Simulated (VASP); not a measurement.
Dielectric calculation of CSO

The run: dielectric calculation of CSO (3 atoms in the cell). Method and program: Kohn-Sham DFT of a periodic cell, rev-vdW-DF2, VASP PAW PBE potentials, recommended, no spin polarisation (VASP 6.6.1).

The structure derives from a Materials Project entry.

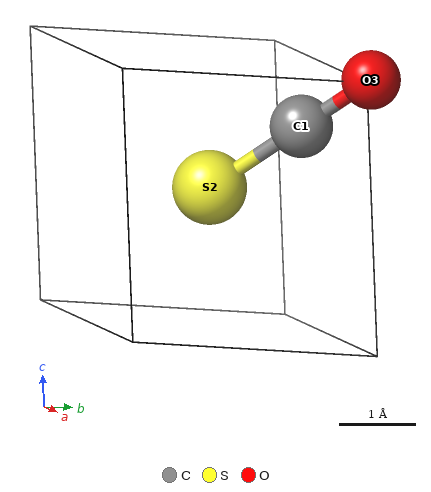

Figure 1. The structure as given in the input (ball-and-stick view of the cell of the calculation, seen slightly off an axis; atoms are numbered from 1 in the order of the input). Near neighbours in the crystal (not all of them lie inside the picture): C has 1 O at 1.18 Å and 1 S at 1.55 Å; S has 1 C at 1.55 Å; O has 1 C at 1.18 Å.

### INCAR
```
PREC = Accurate
ENCUT = 600
EDIFF = 1E-8
ISMEAR = 0
SIGMA = 0.03
LREAL = F
LASPH = T
NELM = 80
ALGO = Normal
ISIF = 2
LWAVE = F
LCHARG = F
GGA = MK
LUSE_VDW = T
AGGAC = 0.0
PARAM1 = 0.1234
PARAM2 = 0.711357
ZAB_VDW = -1.8867
LEPSILON = T
KPAR = 2
```

### KPOINTS
```
regular mesh
0
Gamma
  11 11 11
```

### POSCAR
```
CSO                                     
1.0
    2.6939251354      1.5553384022      1.8369816995
   -2.6939251354      1.5553384022      1.8369816995
    0.0000000000     -3.1106768043      1.8369816995
  C               S               O             
     1     1     1
Direct
     0.7993378920861295    0.7993378920861295    0.7993378920861294
     0.5180820775186836    0.5180820775186836    0.5180820775186836
     0.0127800303951706    0.0127800303951706    0.0127800303951707
```

Run as:
```bash
cat potpaw_PBE.64/C/POTCAR potpaw_PBE.64/S/POTCAR potpaw_PBE.64/O/POTCAR > POTCAR
mpirun -np 2 vasp_std > vasp.out
```

### OSZICAR
```
N       E                     dE             d eps       ncg     rms          rms(c)
DAV:   1     0.752064445250E+02    0.75206E+02   -0.80306E+03  3504   0.131E+03
DAV:   2    -0.123603183063E+02   -0.87567E+02   -0.81511E+02  4668   0.235E+02
DAV:   3    -0.170561832653E+02   -0.46959E+01   -0.46458E+01  4404   0.560E+01
DAV:   4    -0.171100835787E+02   -0.53900E-01   -0.53863E-01  4036   0.691E+00
DAV:   5    -0.171110085790E+02   -0.92500E-03   -0.92493E-03  4480   0.875E-01    0.168E+01
DAV:   6    -0.160357628775E+02    0.10752E+01   -0.31947E+00  3664   0.212E+01    0.847E+00
DAV:   7    -0.158935026366E+02    0.14226E+00   -0.40623E-01  4476   0.824E+00    0.612E+00
DAV:   8    -0.158759208866E+02    0.17582E-01   -0.21651E-01  4112   0.352E+00    0.969E-01
DAV:   9    -0.158698183620E+02    0.61025E-02   -0.14226E-02  4052   0.126E+00    0.528E-01
DAV:  10    -0.158694860216E+02    0.33234E-03   -0.49825E-03  3968   0.530E-01    0.106E-01
[... 94 further cycles ...]
RMM:   6    -0.531480677703E+00   -0.10883E-01   -0.39018E-04  5696   0.321E-01    0.111E-01
RMM:   7    -0.534911307017E+00   -0.34306E-02   -0.95982E-05  5796   0.104E-01    0.491E-02
RMM:   8    -0.535386185975E+00   -0.47488E-03   -0.61497E-05  5943   0.303E-02    0.260E-02
RMM:   9    -0.535625878005E+00   -0.23969E-03   -0.92012E-06  5916   0.171E-02    0.251E-03
RMM:  10    -0.535663889159E+00   -0.38011E-04   -0.37715E-06  6231   0.364E-03    0.164E-03
RMM:  11    -0.535677505613E+00   -0.13616E-04    0.14903E-06  6119   0.131E-03    0.750E-04
RMM:  12    -0.535679099833E+00   -0.15942E-05    0.12602E-06  6196   0.354E-04    0.153E-04
RMM:  13    -0.535680503580E+00   -0.14037E-05    0.10200E-06  5145   0.202E-04    0.283E-05
RMM:  14    -0.535680679384E+00   -0.17580E-06    0.31562E-07  3023   0.908E-05    0.120E-05
RMM:  15    -0.535680572415E+00    0.10697E-06   -0.10297E-07  1892   0.847E-05    0.431E-06
```

### Parts of OUTCAR
```
PREC = Accurate
   ENCUT = 600
   EDIFF = 1E-8
   ISMEAR = 0
   LREAL = F
   LASPH = T
   NELM = 80
   ISIF = 2
   GGA = MK
   LEPSILON = T

 ion  position               nearest neighbor table
   1  0.799  0.799  0.799-   3 1.18   2 1.55
   2  0.518  0.518  0.518-   1 1.55
   3  0.013  0.013  0.013-   1 1.18

  LATTYP: Found a trigonal (rhomboedric) cell.
 ALAT       =     3.6125907525
 COS(alpha) =    -0.1121503652

  Lattice vectors:

 A1 = (   2.6939251354,   1.5553384022,   1.8369816995)
 A2 = (  -2.6939251354,   1.5553384022,   1.8369816995)
 A3 = (   0.0000000000,  -3.1106768043,   1.8369816995)

Analysis of symmetry for initial positions (statically):
=====================================================================
 Subroutine PRICEL returns:
 Original cell was already a primitive cell.

 Routine SETGRP: Setting up the symmetry group for a
 trigonal (rhombohedral) supercell.

 Subroutine GETGRP returns: Found  6 space group operations
 (whereof  6 operations were pure point group operations)
 out of a pool of 12 trial point group operations.

The static configuration has the point symmetry C_3v.

Analysis of symmetry for dynamics (positions and initial velocities):
=====================================================================
 Subroutine PRICEL returns:
 Original cell was already a primitive cell.

 Routine SETGRP: Setting up the symmetry group for a
 trigonal (rhombohedral) supercell.

 Subroutine GETGRP returns: Found  6 space group operations
 (whereof  6 operations were pure point group operations)
 out of a pool of 12 trial point group operations.

The dynamic configuration has the point symmetry C_3v.

 Subroutine INISYM returns: Found  6 space group operations
 (whereof  6 operations are pure point group operations),
 and found     1 'primitive' translations

----------------------------------------------------------------------------------------

                                     Primitive cell

  volume of cell :      46.1813

  direct lattice vectors                    reciprocal lattice vectors
     2.693925135  1.555338402  1.836981699     0.185602782  0.107157816  0.181457079
    -2.693925135  1.555338402  1.836981699    -0.185602782  0.107157816  0.181457079
     0.000000000 -3.110676804  1.836981699     0.000000000 -0.214315632  0.181457079

  length of vectors
     3.612590752  3.612590752  3.612590753     0.280816420  0.280816420  0.280816420

  position of ions in fractional coordinates (direct lattice)
     0.799337892  0.799337892  0.799337892
     0.518082078  0.518082078  0.518082078
     0.012780030  0.012780030  0.012780030

  ion indices of the primitive-cell ions
   primitive index   ion index
                 1           1
                 2           2
                 3           3

----------------------------------------------------------------------------------------

 KPOINTS: regular mesh

Automatic generation of k-mesh.
 Grid dimensions read from file:
 generate k-points for:   11   11   11

 Generating k-lattice:

  Cartesian coordinates                     Fractional coordinates (reciprocal lattice)
     0.016872980  0.009741620  0.016496098     0.090909091  0.000000000 -0.000000000
    -0.016872980  0.009741620  0.016496098     0.000000000  0.090909091 -0.000000000
     0.000000000 -0.019483239  0.016496098    -0.000000000 -0.000000000  0.090909091

  Length of vectors
     0.025528765  0.025528765  0.025528765

  Shift w.r.t. Gamma in fractional coordinates (k-lattice)
     0.000000000  0.000000000  0.000000000

 Subroutine IBZKPT returns following result:
 ===========================================

 Found    146 irreducible k-points:

 Following reciprocal coordinates:
            Coordinates               Weight
  0.000000  0.000000  0.000000      1.000000
  0.090909  0.000000  0.000000      6.000000
  0.181818  0.000000  0.000000      6.000000
  0.272727  0.000000  0.000000      6.000000
  0.363636  0.000000  0.000000      6.000000
  0.454545  0.000000  0.000000      6.000000
  0.090909  0.090909  0.000000      6.000000
  0.181818  0.090909  0.000000     12.000000
  0.272727  0.090909  0.000000     12.000000
  0.363636  0.090909  0.000000     12.000000
  0.454545  0.090909  0.000000     12.000000
 -0.454545  0.090909 -0.000000     12.000000
 -0.363636  0.090909 -0.000000     12.000000
 -0.272727  0.090909 -0.000000     12.000000
 -0.181818  0.090909  0.000000     12.000000
 -0.090909  0.090909  0.000000      6.000000
  0.181818  0.181818  0.000000      6.000000
  0.272727  0.181818  0.000000     12.000000
  0.363636  0.181818  0.000000     12.000000
  0.454545  0.181818 -0.000000     12.000000
 -0.454545  0.181818  0.000000     12.000000
 -0.363636  0.181818 -0.000000     12.000000
 -0.272727  0.181818 -0.000000     12.000000
 -0.181818  0.181818  0.000000      6.000000
 [... further k-points ...]
   k-points           NKPTS =    146   k-points in BZ     NKDIM =    146   number of bands    NBANDS=     12
   number of dos      NEDOS =    301   number of ions     NIONS =      3
   total plane-waves  NPLWV =  27000
   dimension x,y,z NGX =    30 NGY =   30 NGZ =   30
   dimension x,y,z NGXF=    60 NGYF=   60 NGZF=   60
   ions per type =               1   1   1
   NGX,Y,Z   is equivalent  to a cutoff of  13.81, 13.81, 13.81 a.u.
   NGXF,Y,Z  is equivalent  to a cutoff of  27.61, 27.61, 27.61 a.u.
 SYSTEM =  unknown system
   PREC   = accura    normal or accurate (medium, high low for compatibility)
   ISTART =      0    job   : 0-new  1-cont  2-samecut
   ICHARG =      2    charge: 1-file 2-atom 10-const
   ISPIN  =      1    spin polarized calculation?
   LNONCOLLINEAR =      F non collinear calculations
   LSORBIT =      F    spin-orbit coupling
   LASPH  =      T    aspherical Exc in radial PAW
   ENCUT  =  600.0 eV  44.10 Ry    6.64 a.u.   7.22  7.22  7.22*2*pi/ulx,y,z
   NELM   =     80;   NELMIN=  2; NELMDL= -5     # of ELM steps
   EDIFF  = 0.1E-07   stopping-criterion for ELM
   LREAL  =      F    real-space projection
   EDIFFG = 0.1E-06   stopping-criterion for IOM
   NSW    =      0    number of steps for IOM
   IBRION =     -1    ionic relax: 0-MD 1-quasi-New 2-CG
   NFREE  =      0    steps in history (QN), initial steepest desc. (CG)
   ISIF   =      2    stress and relaxation
   ISYM   =      2    0-nonsym 1-usesym 2-fastsym
   POTIM  = 0.5000    time-step for ionic-motion
   TEBEG  =    0.0;   TEEND  =   0.0 temperature during run
   PSTRESS=    0.0 pullay stress
   NELECT =      16.0000    total number of electrons
   NUPDOWN=      -1.0000    fix difference up-down
   EMIN   =  10.00;   EMAX   =-10.00  energy-range for DOS
   EFERMI =   0.00;   METHOD = LEGACY
   ISMEAR =     0;   SIGMA  =   0.03  broadening in eV -4-tet -1-fermi 0-gaus
   EFERMI_NEDOS =   21; number of points for ismear=-14 and -15
   IALGO  =     38    algorithm
   IMIX   =      4    mixing-type and parameters
     AMIX     =   0.40;   BMIX     =  1.00
     AMIX_MAG =   1.60;   BMIX_MAG =  1.00
  volume/ion in A,a.u.               =      15.39       103.88
  Fermi-wavevector in a.u.,A,eV,Ry     =   1.149810  2.172825 17.987752  1.322062
  Thomas-Fermi vector in A             =   2.286477
   LORBIT       =      0    0 simple, 1 ext, 2 COOP (PROOUT), +10 PAW based schemes
   GGA     = MK    functional components
   LHFCALC =     F    Hartree Fock is set to
   AEXX    =    0.0000 exact exchange contribution
   IVDW_NL    =     1    kernel type
   BPARAM     = 6.3000
   IVDW    =     0    specifies the selected vdW correction
   LEPSILON=     T    determine dielectric tensor
   LRPA    =     F    only Hartree local field effects (RPA)
 non-spin polarized calculation
 Gauss-broadening in eV      SIGMA  =   0.03
  energy-cutoff  :      600.00
  volume of cell :       46.18
 maximum number of plane-waves:      1558
 NGX is ok and might be reduce to    30
   NGX = 15   NGY = 15   NGZ = 15

--------------------------------------- Ionic step        1  -------------------------------------------

 number of electron      15.9999998 magnetization

 E-fermi :   0.9523     XC(G=0):  -9.2258     alpha+bet : -8.2236

 val. band max:        0.7689493633   @ k =   0.4545   0.0000   0.0000
 cond. band min:       4.6597602219   @ k =  -0.0909   0.0909   0.0909
 fundamental gap:      3.8908108586
 Fermi energy:         0.9523041642

 k-point     1 :       0.0000    0.0000    0.0000
  band No.  band energies     occupation
      1     -20.9318      2.00000
      2     -13.2245      2.00000
      3      -6.5361      2.00000
      4      -3.4992      2.00000
      5      -3.4992      2.00000
      6      -3.1473      2.00000
      7       0.2812      2.00000
      8       0.2812      2.00000
      9       4.6644      0.00000
     10       4.6644      0.00000
     11       7.0373      0.00000
     12      10.1346      0.00000

 k-point     2 :       0.0909    0.0000    0.0000
  band No.  band energies     occupation
      1     -20.9265      2.00000
      2     -13.2207      2.00000
      3      -6.4987      2.00000
      4      -3.6072      2.00000
      5      -3.5010      2.00000
      6      -3.1881      2.00000
      7       0.2011      2.00000
      8       0.3182      2.00000
      9       4.6744      0.00000
     10       4.7891      0.00000
     11       7.2633      0.00000
     12      10.1134      0.00000

 k-point     3 :       0.1818    0.0000    0.0000
  band No.  band energies     occupation
      1     -20.9120      2.00000
      2     -13.2105      2.00000
      3      -6.3880      2.00000
      4      -3.8904      2.00000
      5      -3.5055      2.00000
      6      -3.3017      2.00000
      7      -0.0006      2.00000
      8       0.4192      2.00000
      9       4.7001      0.00000
     10       5.1324      0.00000
     11       7.8476      0.00000
     12      10.0729      0.00000

 k-point     4 :       0.2727    0.0000    0.0000
  band No.  band energies     occupation
      1     -20.8930      2.00000
      2     -13.1974      2.00000
      3      -6.2095      2.00000
      4      -4.2699      2.00000
      5      -3.5107      2.00000
      6      -3.4514      2.00000
      7      -0.2402      2.00000
      8       0.5564      2.00000
      9       4.7314      0.00000
     10       5.5897      0.00000
     11       8.5791      0.00000
     12      10.0770      0.00000

 k-point     5 :       0.3636    0.0000    0.0000
  band No.  band energies     occupation
      1     -20.8754      2.00000
      2     -13.1856      2.00000
      3      -5.9775      2.00000
      4      -4.6695      2.00000
      5      -3.5860      2.00000
      6      -3.5150      2.00000
      7      -0.4406      2.00000
      8       0.6880      2.00000
      9       4.7570      0.00000
     10       6.0081      0.00000
     11       9.2056      0.00000
     12      10.2132      0.00000

 [... the levels of 18 k-points are left out ...]

 k-point    24 :      -0.1818    0.1818    0.0000
  band No.  band energies     occupation
      1     -20.8972      2.00000
      2     -13.1463      2.00000
      3      -6.6231      2.00000
      4      -3.9440      2.00000
      5      -3.5812      2.00000
      6      -3.1135      2.00000
      7       0.0049      2.00000
      8       0.2579      2.00000
      9       4.8321      0.00000
     10       5.0262      0.00000
     11       7.9925      0.00000
     12      10.1073      0.00000

 [... further k-points ...]

  FORCE on cell =-STRESS in cart. coord.  units (eV):
  Direction    XX          YY          ZZ          XY          YZ          ZX
  --------------------------------------------------------------------------------------
  -------------------------------------------------------------------------------------
  Total        1.4418105      1.4418105      1.4440521      0.0000000      0.0000000      0.0000000
  in kB       50.0209873     50.0209873     50.0987549      0.0000000      0.0000000      0.0000000
  external PRESSURE =      50.0469098 kB  Pullay stress =       0.0000000 kB

 VOLUME and BASIS-vectors are now :
 -----------------------------------------------------------------------------
  energy-cutoff  :      600.00
  volume of cell :       46.18
      direct lattice vectors                 reciprocal lattice vectors
     2.693925135  1.555338402  1.836981699     0.185602782  0.107157816  0.181457079
    -2.693925135  1.555338402  1.836981699    -0.185602782  0.107157816  0.181457079
     0.000000000 -3.110676804  1.836981699     0.000000000 -0.214315632  0.181457079

 POSITION                                       TOTAL-FORCE (eV/Angst)
 -----------------------------------------------------------------------------------
      0.00000      0.00000      4.40511         0.000000     -0.000000     -0.000298
      0.00000      0.00000      2.85512         0.000000      0.000000      0.000370
      0.00000      0.00000      0.07043         0.000000     -0.000000     -0.000072
 -----------------------------------------------------------------------------------
    total drift:                               -0.000000      0.000000      0.000583

  FREE ENERGIE OF THE ION-ELECTRON SYSTEM (eV)
  ---------------------------------------------------
  free  energy   TOTEN  =       -15.8694269047 eV

  energy  without entropy=      -15.8694269047  energy(sigma->0) =      -15.86942690

 HEAD OF MICROSCOPIC STATIC DIELECTRIC TENSOR (INDEPENDENT PARTICLE, excluding Hartree and local field effects)
 ------------------------------------------------------
           3.158931     0.000000     0.000000
           0.000000     3.158931     0.000000
           0.000000     0.000000     7.881163
 ------------------------------------------------------

 Free energy of the ion-electron system (eV)
  ---------------------------------------------------
  ---------------------------------------------------
  free energy    TOTEN  =        -0.25535566 eV

  energy without entropy =       -0.25535566

------------------------ aborting loop because EDIFF is reached ----------------------------------------

Total vdW correction in eV:      2.7322875

--------------------------------------- Ionic step        2  -------------------------------------------

------------------------ aborting loop because EDIFF is reached ----------------------------------------

Total vdW correction in eV:      2.7322875

--------------------------------------- Ionic step        3  -------------------------------------------

 Free energy of the ion-electron system (eV)
  ---------------------------------------------------
  ---------------------------------------------------
  free energy    TOTEN  =        -0.53568057 eV

  energy without entropy =       -0.53568057

------------------------ aborting loop because EDIFF is reached ----------------------------------------

Total vdW correction in eV:      2.7322792

 PIEZOELECTRIC TENSOR FIELD DIRECTION 3  (e Angst)
 -----------------------------------------------------------------------------
    -0.33902  0.00000  0.00000           ( -0.32368  0.00000  0.00000)
     0.00000 -0.33902 -0.00000           (  0.00000 -0.32368 -0.00000)
     0.00000 -0.00000 -0.78122           (  0.00000 -0.00000 -0.35046)

 PIEZOELECTRIC TENSOR FIELD DIRECTION 3  (C/m^2)
 -----------------------------------------------------------------------------
    -0.11762  0.00000  0.00000
     0.00000 -0.11762 -0.00000
     0.00000 -0.00000 -0.27103

 MACROSCOPIC STATIC DIELECTRIC TENSOR (including local field effects in DFT)
 ------------------------------------------------------
           2.830564     0.000000     0.000000
           0.000000     2.830564     0.000000
           0.000000     0.000000     4.821110
 ------------------------------------------------------

 PIEZOELECTRIC TENSOR (including local field effects)  for field in x, y, z        (e  Angst)
          XX          YY          ZZ          XY          YZ          ZX
  --------------------------------------------------------------------------------
  x     0.00000     0.00000     0.00000     0.06593     0.00000    -0.00845
  y     0.06593    -0.06593    -0.00000     0.00000    -0.00845     0.00000
  z    -0.33902    -0.33902    -0.78122     0.00000    -0.00000     0.00000

 PIEZOELECTRIC TENSOR (including local field effects)  for field in x, y, z        (C/m^2)
          XX          YY          ZZ          XY          YZ          ZX
  --------------------------------------------------------------------------------
  x     0.00000     0.00000     0.00000     0.02287     0.00000    -0.00293
  y     0.02287    -0.02287    -0.00000     0.00000    -0.00293     0.00000
  z    -0.11762    -0.11762    -0.27103     0.00000    -0.00000     0.00000

 BORN EFFECTIVE CHARGES (including local field effects) (in |e|, cummulative output)
 ---------------------------------------------------------------------------------
 ion    1
    1     0.30787     0.00000     0.00000
    2     0.00000     0.30787     0.00000
    3     0.00000     0.00000     3.93628
 ion    2
    1     0.11802     0.00000     0.00000
    2     0.00000     0.11802    -0.00000
    3     0.00000    -0.00000    -1.00386
 ion    3
    1    -0.42589     0.00000     0.00000
    2     0.00000    -0.42589    -0.00000
    3     0.00000    -0.00000    -2.93242
```

### CONTCAR
```
CSO
   1.00000000000000
     2.6939251353999998    1.5553384022000001    1.8369816994999999
    -2.6939251353999998    1.5553384022000001    1.8369816994999999
     0.0000000000000000   -3.1106768043000002    1.8369816994999999
  C               S               O
     1     1     1
Direct
     0.7993378920861289    0.7993378920861289    0.7993378920861289
     0.5180820775186845    0.5180820775186845    0.5180820775186845
     0.0127800303951702    0.0127800303951702    0.0127800303951702

  0.00000000E+00  0.00000000E+00  0.00000000E+00
  0.00000000E+00  0.00000000E+00  0.00000000E+00
  0.00000000E+00  0.00000000E+00  0.00000000E+00
```

### Key numbers

```json
{"quantity": "outcome", "value": "converged"}
{"quantity": "space group (tolerance 0.01 Å)", "value": "R3m (160)"}
{"quantity": "electrons treated", "value": "16"}
{"quantity": "Fermi energy of the self-consistent step", "value": "0.952 eV"}
{"quantity": "gap on the k-point mesh", "value": "3.89 eV"}
{"quantity": "ε∞ (xx, yy, zz)", "value": "2.83, 2.83, 4.82"}
{"quantity": "hardware", "value": "2 threads of AMD EPYC (Zen 5), 450 GiB of memory available, shared host"}
{"quantity": "wall time", "value": "10 min (CPU time 20 min)"}
{"quantity": "peak memory", "value": "1.2 GiB"}
```
